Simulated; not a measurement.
## AlN (Fm-3m): heat capacity C_V against temperature, fitted and tested on a withheld row

System: AlN (Fm-3m), 1 Al and 1 N in the cell. Cell as run: a = 2.836, b = 2.836, c = 2.836 Å, angles 60.0, 60.0, 60.0°, 2 atoms. From the study “AlN (Fm-3m): phonons and vibrational spectra”.

Method: DFT LDA, scalar-relativistic, plane waves, PAW; PAW set soft_1. Settings shared by all rows: cutoff 420 eV, 12×12×12 k-mesh, 4×4×4 q-mesh, fixed occupations, PAW set soft 1. Without the field, the optical modes at Γ form one degenerate level at 478 cm⁻¹. With the macroscopic field of the longitudinal modes the top of the zone-centre spectrum lies at 896 cm⁻¹, against 478 cm⁻¹ without it. These are harmonic frequencies at zero temperature: anharmonic shifts, linewidths and thermal expansion are left out.

Harmonic thermodynamic functions per atom, from the density of states. Interpolated from a 4×4×4 q mesh.

Results; the value marked ? is withheld:

```csv
temperature (K),heat capacity C_V (J/mol-atom/K)
0,0.00
50,0.21
100,2.44
200,10.22
300,15.81
400,19.00
500,20.84
600,21.97
700,22.70
800,23.20
900,?
1000,23.80
```

Q: Choose a law, fit it, and give the withheld heat capacity C_V (temperature = 900 K).

**Law.** At high temperature the harmonic heat capacity approaches 3R as C_V = 3R (1 − Θ²/20T²), a straight line in 1/T², with Θ the second-moment Debye temperature. Only rows above 0.85 × 3R are used. In symbols, C_V = c0 + c1 (10⁴/T²), with heat capacity C_V in J/mol-atom/K.

**Fit.** Least squares on 4 rows: the means are 0.0184528 for 10⁴/T² and 22.9175 for the value; the sums about the means are Sxx = 1.7023e-4 and Sxy = -0.0175193. So c1 = Sxy/Sxx = -102.917 and c0 = 22.9175 − c1 × 0.0184528 = 24.8166.

```csv
temperature (K),10⁴/T²,computed,fit,computed − fit
600,0.027778,21.97,21.958,0.012
700,0.020408,22.70,22.716,-0.016
800,0.015625,23.20,23.209,-0.009
1000,0.01,23.80,23.787,0.013
```

The intercept, 24.82, stands against 3R = 24.94 J/(mol K). From the slope, Θ = √(−20 × 10⁴ c1 / c0) = 911 K. The 1/T⁴ term that the line leaves out flattens the slope, so this Θ is somewhat low.

**Prediction.** At temperature = 900 K, 10⁴/T² = 0.012346, so the law predicts 23.546 J/mol-atom/K. The computed value is 23.54 J/mol-atom/K, within one unit of its last digit of the prediction. The row lies between fitted rows, so this is an interpolation. The miss is of the size of the rounding of the printed values.

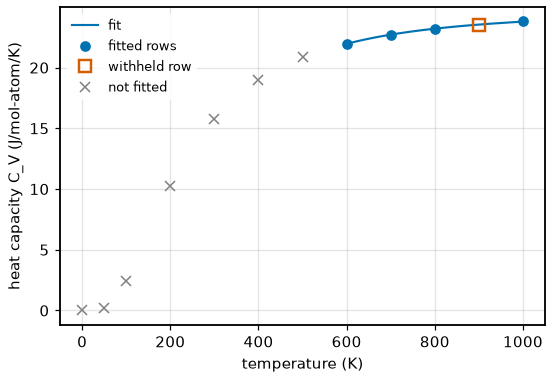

The rows, the fitted law and the withheld row.

The run (DFPT phonons, LDA, AlN, 2 atoms, k-mesh 12×12×12, cutoff 420 eV, q-mesh 4×4×4) took 34 s on 4 threads of Arm Neoverse V1, shared host.

[Logs are printed without paths, hosts, clocks, repeated set-up lines and the standing remarks that a program may print on its own settings, such as how far it seeks lower states.]

[Hosts, paths, dates, database ids (printed as entryN), source tags and the programs' standing remarks are cut or masked in the printed files.]
